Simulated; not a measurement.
# CsClO₃: filled and empty states in two spectra

CsClO₃, trigonal, space group R3m (No. 160), a = 6.424 Å and c = 8.254 Å. An r²SCAN calculation by the program (a plane-wave cutoff of 500 eV and 6 × 6 × 6 k-points); the density of states was taken on 10 × 10 × 10 k-points. Each shell's density of states is weighted with its atomic cross section and its angular factor (linearly polarised light, analyser at 0°) and broadened (Gaussian of 0.15 eV, Lorentzian of 0.05 eV growing by 0.03 eV per eV of depth). The inverse spectrum is the broadened density of empty states without matrix elements.

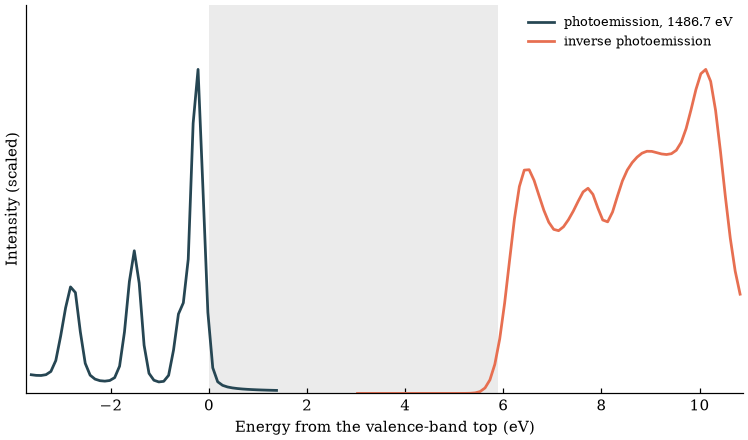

The levels leave a gap of 5.9 eV (shaded). Read at a tenth of each curve's maximum in the plot, the two spectra stand 5.8 eV apart. By the density of states the highest filled states are mainly O 2p (85 %).

r²SCAN as a rule gives too small a gap. Spin–orbit coupling is left out; it splits the Cs 5p level in two, over 1 eV apart.

Run time: 1.8 min on 2 threads of Arm Neoverse N1, shared host (SCF, bands and DOS, r2SCAN, CsClO3, 5 atoms, k-mesh 6×6×6, cutoff 500 eV, dense mesh 10×10×10).
